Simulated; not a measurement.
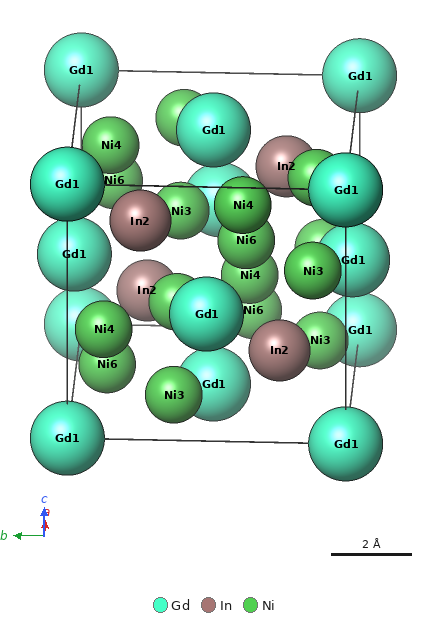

Figure 1. The structure (spheres-only view of the cell 4 times as large as that of the calculation, set on its symmetry axes, seen at an oblique angle; atoms are numbered from 1 in the order of the input). An atom can appear more than once, as a periodic image.

## Run report: GdInNi$_{4}$, single-point calculation (part 1 of 2)

- system: GdInNi$_{4}$ (F-43m, 6 atoms in the cell)
- method: DFT, PBEsol, plane waves, PAW, spin-polarised

The structure derives from a Materials Project entry. Figures and captions count atoms from 1; the log counts them from 0 in places.

### Input
```yaml
crystal:
  lattice:
    - [0.0, 3.4823715548, 3.4823715548]
    - [3.4823715548, 0.0, 3.4823715548]
    - [3.4823715548, 3.4823715548, 0.0]
  atoms:
    - { symbol: Gd, position: [0.0, 0.0, 0.0], spin: 7.6 }
    - { symbol: In, position: [0.75, 0.75, 0.75] }
    - { symbol: Ni, position: [0.3760166592, 0.3760166592, 0.8719500225] }
    - { symbol: Ni, position: [0.3760166592, 0.8719500225, 0.3760166592] }
    - { symbol: Ni, position: [0.3760166592, 0.3760166592, 0.3760166592] }
    - { symbol: Ni, position: [0.8719500225, 0.3760166592, 0.3760166592] }
basis:
  ecutwfc: "450 eV"
kpoints:
  mp_grid: { grid: [8, 8, 8] }
hamiltonian:
  xc: pbesol
scf:
  occupations: { method: fermi_dirac, width: 0.15 }
  lower_state_search: "off"
output:
  forces: true
  eigenvalues: true
  stress: true
magnetization:
  spin_polarized: true
```

Hardware: 8 threads of Arm Neoverse V2, 24 GiB of memory available, shared host.

Run as:
```bash
dft run input.yaml --threads 8 --pin off --max-ram 14336MiB --backend cpu --events-out ev --progress --plain --runs-dir out
```

### The program's output
```
band count auto-derived: 68, from the close of a first SCF at 67 (N_el = 103.0; filled up to band 52; 67 by the electrons, moments and atoms)
Engine: dft, aarch64-unknown-linux-gnu
Pseudopotentials: kind: paw
Pseudopotential: Gd, paw, valence charge 18, recommended cutoff 420 eV (normal), Gd.paw
Pseudopotential: In, paw, valence charge 13, recommended cutoff 420 eV (normal), In.paw
Pseudopotential: Ni, paw, valence charge 18, recommended cutoff 420 eV (normal), Ni.paw
Functional definition: PBEsol
  exchange = pbesol_x
  correlation = pbesol_c
Crystal: 6 atoms, lattice volume = 84.461 Å³
Basis set: ecut = 450 eV, 1837 PW (Γ), exchange–correlation on 72×72×72 points (8 copies of the dense FFT grid, shifted against one another)
Bands: 67, of which v1, the nominal top of the filled ones, is band 52 counted from 1 (51 counted from 0)
Symmetry: 24 space group operations
Space group: F-43m (ITA 216), of the structure as read, at distance tolerance 4.4e-5 Å
Magnetic group: BNS 216.74 (UNI 1576), of the structure as read, at distance tolerance 4.4e-5 Å
k-points: 29 of 512 (time reversal used)
Non-local potential: Gd, projectors of the file, l = 0: 3, l = 1: 2, l = 2: 2, l = 3: 3
Non-local potential: In, projectors of the file, l = 0: 2, l = 1: 2, l = 2: 2, l = 3: 2
Non-local potential: Ni, projectors of the file, l = 0: 3, l = 1: 2, l = 2: 3, l = 3: 1
PAW form: soft (Blöchl's): semilocal exchange-correlation on the pseudo side does not see the compensation charge
PAW frozen core: Gd, regenerated for the run's functional, and the local potential with it (the file was generated under x = pbe(κ = 0.804, μ = 0.2195149727645171), c = pbe(β = 0.06672455060314922))
PAW frozen core: In, regenerated for the run's functional, and the local potential with it (the file was generated under x = pbe(κ = 0.804, μ = 0.2195149727645171), c = pbe(β = 0.06672455060314922))
PAW frozen core: Ni, regenerated for the run's functional, and the local potential with it (the file was generated under x = pbe(κ = 0.804, μ = 0.2195149727645171), c = pbe(β = 0.06672455060314922))
PAW one-centre angular grid: Gd, 590 points (default); XC on 64 Gauss nodes
PAW one-centre angular grid: In, 590 points (default); XC on 64 Gauss nodes
PAW one-centre angular grid: Ni, 590 points (default); XC on 64 Gauss nodes
Initial density: superposition of atomic densities (chi_scale 0.1, normalization cell, long waves kept (reshape's long-wave potential 0.00 eV rms))
Starting moments: Σ|m| = 7.6 μB on 1 of 6 sites
Initial wavefunctions: pseudopotential atomic-orbital guess
Functional: x = pbesol(κ = 0.804, μ = 0.12345679012345678), c = pbesol(β = 0.046)
SCF iter   1: F=—  HF=-37974.276205 eV  |F-HF|=—  |Δ(HF+E_count)|=         —  Δρ=1.43e-1 (↑1.43e-1 ↓1.31e-1)  dr2=5.07e0  dr2_m=1.36e1  M=6.801 μB ∫|m|=7.179 μB  β_m=1.00  ethr=3.10e-3  ⟨swp⟩=5.1  Hψ=12304  notcnv=0  defer=11
preconditioner: auto → Kerker (q_TF=auto, 2.820 Å⁻¹)  [metal: Δε(μ)=0.023 eV  Ē_g=9.141 eV  σ=0.150 eV  W_gap=0.04  n_scr=26 (ndim 8)  ℏωp=33.6 eV  f_vac=0.000  D(μ)=5.94/eV (n_scr^D=58)]
spin=Collinear: Kerker preconditioning applied to the charge; magnetization (m = ρ↑ − ρ↓) channel mixes plain (no charge-response kernel on spin).
SCF iter   2: F=—  HF=-37972.513027 eV  |F-HF|=—  |Δ(HF+E_count)|=    1.76e0  Δρ=5.58e-2 (↑3.56e-2 ↓5.58e-2)  dr2=5.28e0  dr2_m=7.51e-1  M=7.001 μB ∫|m|=7.273 μB  β_m=1.00  ethr=3.10e-3  ⟨swp⟩=2.6  Hψ=7503  notcnv=0  defer=93
SCF iter   3: F=—  HF=-37973.341239 eV  |F-HF|=—  |Δ(HF+E_count)|=   8.28e-1  Δρ=1.53e-2 (↑1.53e-2 ↓1.49e-2)  dr2=1.65e0  dr2_m=2.04e-3  M=6.917 μB ∫|m|=7.134 μB  β_m=0.30  ethr=3.10e-3  ⟨swp⟩=2.2  Hψ=5443  notcnv=0  defer=94
SCF iter   4: F=—  HF=-37974.693448 eV  |F-HF|=—  |Δ(HF+E_count)|=    1.35e0  Δρ=1.57e-2 (↑1.09e-2 ↓1.57e-2)  dr2=5.47e-1  dr2_m=1.13e-2  M=6.772 μB ∫|m|=6.947 μB  β_m=0.30  ethr=1.61e-3  ⟨swp⟩=3.0  Hψ=7720  notcnv=0  defer=81
SCF iter   5: F=—  HF=-37975.279298 eV  |F-HF|=—  |Δ(HF+E_count)|=   5.86e-1  Δρ=1.05e-2 (↑1.02e-2 ↓1.05e-2)  dr2=9.59e-2  dr2_m=6.05e-2  M=6.930 μB ∫|m|=7.143 μB  β_m=1.00  ethr=5.31e-4  ⟨swp⟩=2.0  Hψ=6868  notcnv=0  defer=81
SCF iter   6: F=—  HF=-37975.444280 eV  |F-HF|=—  |Δ(HF+E_count)|=   1.65e-1  Δρ=3.63e-3 (↑3.00e-3 ↓3.63e-3)  dr2=3.64e-2  dr2_m=3.64e-4  M=6.940 μB ∫|m|=7.171 μB  β_m=1.00  ethr=9.31e-5  ⟨swp⟩=2.2  Hψ=7143  notcnv=0  defer=81
SCF iter   7: F=—  HF=-37975.630419 eV  |F-HF|=—  |Δ(HF+E_count)|=   1.86e-1  Δρ=2.51e-3 (↑2.51e-3 ↓2.42e-3)  dr2=1.39e-2  dr2_m=9.12e-5  M=6.929 μB ∫|m|=7.158 μB  β_m=0.30  ethr=3.54e-5  ⟨swp⟩=2.1  Hψ=5122  notcnv=0  defer=81
Mixer restart at iter 7: flushing history
spin-set hold released at iteration 7 (site moments contracting): the magnetisation degrees of freedom join the quasi-Newton model from the next iteration; the mixer history was flushed
SCF iter   8: F=—  HF=-37975.729216 eV  |F-HF|=—  |Δ(HF+E_count)|=   9.88e-2  Δρ=1.87e-3 (↑1.60e-3 ↓1.87e-3)  dr2=6.17e-3  dr2_m=1.41e-4  M=6.925 μB ∫|m|=7.149 μB  β_m=0.65  ethr=1.35e-5  ⟨swp⟩=2.0  Hψ=4802  notcnv=0  defer=81
SCF iter   9: F=—  HF=-37975.838930 eV  |F-HF|=—  |Δ(HF+E_count)|=   1.10e-1  Δρ=3.41e-3 (↑2.77e-3 ↓3.41e-3)  dr2=3.30e-2  dr2_m=1.90e-4  M=6.943 μB ∫|m|=7.166 μB  β_m=0.50  ethr=5.99e-6  ⟨swp⟩=2.3  Hψ=6431  notcnv=0  defer=81
SCF iter  10: F=—  HF=-37975.829311 eV  |F-HF|=—  |Δ(HF+E_count)|=   9.62e-3  Δρ=1.18e-3 (↑1.06e-3 ↓1.18e-3)  dr2=2.93e-3  dr2_m=2.00e-5  M=6.928 μB ∫|m|=7.146 μB  β_m=0.41  ethr=5.99e-6  ⟨swp⟩=2.0  Hψ=6709  notcnv=0  defer=81
SCF iter  11: F=—  HF=-37975.828969 eV  |F-HF|=—  |Δ(HF+E_count)|=   3.42e-4  Δρ=3.23e-4 (↑3.14e-4 ↓3.23e-4)  dr2=3.21e-4  dr2_m=1.43e-5  M=6.930 μB ∫|m|=7.147 μB  β_m=0.62  ethr=2.85e-6  ⟨swp⟩=2.0  Hψ=4724  notcnv=0  defer=81
SCF iter  12: F=—  HF=-37975.828959 eV  |F-HF|=—  |Δ(HF+E_count)|=   9.88e-6  Δρ=3.09e-4 (↑3.09e-4 ↓2.31e-4)  dr2=2.16e-4  dr2_m=4.03e-6  M=6.930 μB ∫|m|=7.145 μB  β_m=0.81  ethr=3.12e-7  ⟨swp⟩=2.5  Hψ=5333  notcnv=0  defer=81
SCF iter  13: F=—  HF=-37975.828961 eV  |F-HF|=—  |Δ(HF+E_count)|=   1.54e-6  Δρ=2.21e-4 (↑2.21e-4 ↓1.44e-4)  dr2=8.56e-5  dr2_m=1.33e-6  M=6.930 μB ∫|m|=7.143 μB  β_m=0.84  ethr=2.09e-7  ⟨swp⟩=1.6  Hψ=4579  notcnv=0  defer=81
SCF iter  14: F=—  HF=-37975.828929 eV  |F-HF|=—  |Δ(HF+E_count)|=   3.16e-5  Δρ=9.08e-5 (↑3.04e-5 ↓9.08e-5)  dr2=9.40e-6  dr2_m=7.44e-7  M=6.930 μB ∫|m|=7.141 μB  β_m=0.92  ethr=8.31e-8  ⟨swp⟩=2.2  Hψ=5011  notcnv=0  defer=81
SCF iter  15: F=—  HF=-37975.828929 eV  |F-HF|=—  |Δ(HF+E_count)|=   6.22e-7  Δρ=2.41e-5 (↑2.41e-5 ↓7.55e-6)  dr2=3.82e-7  dr2_m=1.46e-7  M=6.931 μB ∫|m|=7.141 μB  β_m=0.96  ethr=9.13e-9  ⟨swp⟩=1.8  Hψ=4333  notcnv=0  defer=81
SCF iter  16: F=-37975.828929 eV  HF=-37975.828929 eV  |F-HF|=6.00e-8  |Δ(HF+E_count)|=   6.32e-9  Δρ=1.16e-5 (↑2.72e-6 ↓1.16e-5)  dr2=7.47e-8  dr2_m=3.40e-8  M=6.931 μB ∫|m|=7.140 μB  ethr=9.71e-11  ⟨swp⟩=10.1  Hψ=18322  notcnv=0
SCF 1, on 67 bands, converged in 16 iterations: F = -37975.828929 eV; the run's SCF on all bands comes behind
  greatest PAW one-centre occupation: 1.001 electrons in one spin orbital (limit 2), on the Ni atom at site 2 (counted from 0), in its partial waves of l = 1
The result of the SCF on 67 bands, without a stress, told ahead of the SCF on all bands, whose result is the run's:
SCF converged after 16 iterations
Magnetization: 6.9313 μB (54.9656 up, 48.0344 down)
Absolute magnetization: 7.1411 μB (∫|ρ↑−ρ↓|, with the PAW one-centre terms)
Spin contamination: 0.3646 ħ² per cell (⟨S²⟩ above its minimum at these occupations)
Per-site moments (μB) at R_I (Å): [(6.907055482402508, 1.1919559275480214), (-0.003614056915424719, 1.190194623659555), (-0.0188957394821279, 1.007482203388522), (-0.018895739482127843, 1.007482203388522), (-0.018895739482127367, 1.007482203388522), (-0.01889573948212737, 1.007482203388522)]
Free energy (F): -37975.828929 eV
Harris-Foulkes:  -37975.828929 eV  (|F-HF|=6.00e-8)
Internal energy: -37975.481864 eV  (E = F + TS)
E sigma→0 (E₀):  -37975.655396 eV
Entropy (-TS):   -0.347064 eV (-57.844 meV/atom)
Fermi energy:    17.483556 eV
--- Per-component energies (eV) ---
  E_band       = -1024.196773
  E_kinetic    = 1792.446622
  E_local      = -17920.760797  (includes V_loc(G=0)·N_el)
  E_nonlocal   = 3210.200576
  E_hartree    = 7602.051367
  E_xc         = -787.988157
  E_vxc        = -796.215337  (∫ρ·V_xc dr)
  E_paw        = -16816.396242  (= ΣΔE_a)
  E_vpaw       = -2514.014221  (= ΣTr[D̂ρ^β])
  E_aug_tail   = 0.000863  (compensation charges beyond the density's cutoff)
  E_ewald      = -15056.722326
  E_core_change = 1.686229  (= ΣΔE_core)
  E_smearing   = -0.347064  (= −TS)
  E_closure    = -0.000000  (closes the sum)
  Σ components = -37975.828929   (vs F -37975.828929, Δ=0.00e0)
--- Forces (eV/Å), atoms counted from 1 ---
  atom   1  Gd    -0.00000000     0.00000000     0.00000000
  atom   2  In    -0.00000000     0.00000000    -0.00000000
  atom   3  Ni     0.00659473     0.00659473    -0.00659473
  atom   4  Ni     0.00659473    -0.00659473     0.00659473
  atom   5  Ni    -0.00659473    -0.00659473    -0.00659473
  atom   6  Ni    -0.00659473     0.00659473     0.00659473
  max |Σ_I F_I| component: 1.29e-16 eV/Å
--- Band table (eV; the first three rows and the last of 58) ---
  k-point 0 ↑: bands = ["-85.2153", "-85.1886", "-85.1886", "-85.1886", "-45.9497", "-45.8073", "-45.8073", "-45.8073", "-45.7391", "-45.7391", "-45.6896", "-45.6896", "-45.6896", "-45.6664", "-45.6664", "-45.6664", "-26.6571", "-4.2682", "-4.2682", "-4.2682", "3.0558", "3.0558", "3.0672", "3.0672", "3.0672", "8.3497", "12.9698", "13.6026", "13.6026", "13.6026", "13.8241", "13.8241", "13.8241", "13.8339", "13.9449", "13.9449", "13.9449", "14.3740", "14.3740", "14.3740", "14.8606", "14.8606", "16.4244", "16.4244", "16.4244", "16.5054", "16.5054", "16.5562", "16.5562", "16.5562", "17.0014", "17.0014", "17.0014", "17.5530", "17.5530", "17.5530", "17.7436", "18.1521", "18.1521", "20.0406", "21.9031", "21.9031", "21.9031", "24.9241", "24.9241", "24.9241", "26.7069"]
  k-point 1 ↑: bands = ["-85.2146", "-85.1894", "-85.1886", "-85.1886", "-45.9446", "-45.8076", "-45.8053", "-45.8053", "-45.7379", "-45.7379", "-45.6945", "-45.6904", "-45.6904", "-45.6688", "-45.6688", "-45.6664", "-26.6569", "-4.2749", "-4.2683", "-4.2683", "3.0514", "3.0514", "3.0610", "3.0700", "3.0700", "8.5294", "12.9013", "13.5591", "13.6111", "13.6111", "13.7850", "13.7850", "13.8225", "13.8324", "13.8559", "14.0040", "14.0040", "14.4217", "14.4456", "14.4456", "14.8998", "14.8998", "16.2424", "16.2931", "16.2931", "16.3972", "16.3972", "16.5525", "16.6028", "16.6028", "16.6968", "16.7802", "16.7802", "17.5186", "17.5186", "17.5529", "17.9181", "18.5537", "18.5537", "20.1816", "21.9232", "21.9232", "21.9278", "24.5938", "24.6341", "24.6341", "26.8068"]
```

The run behind this (6 atoms in its input) needed 12 s of wall time on 8 threads of Arm Neoverse V2. The machine was shared, and the program was a development build.
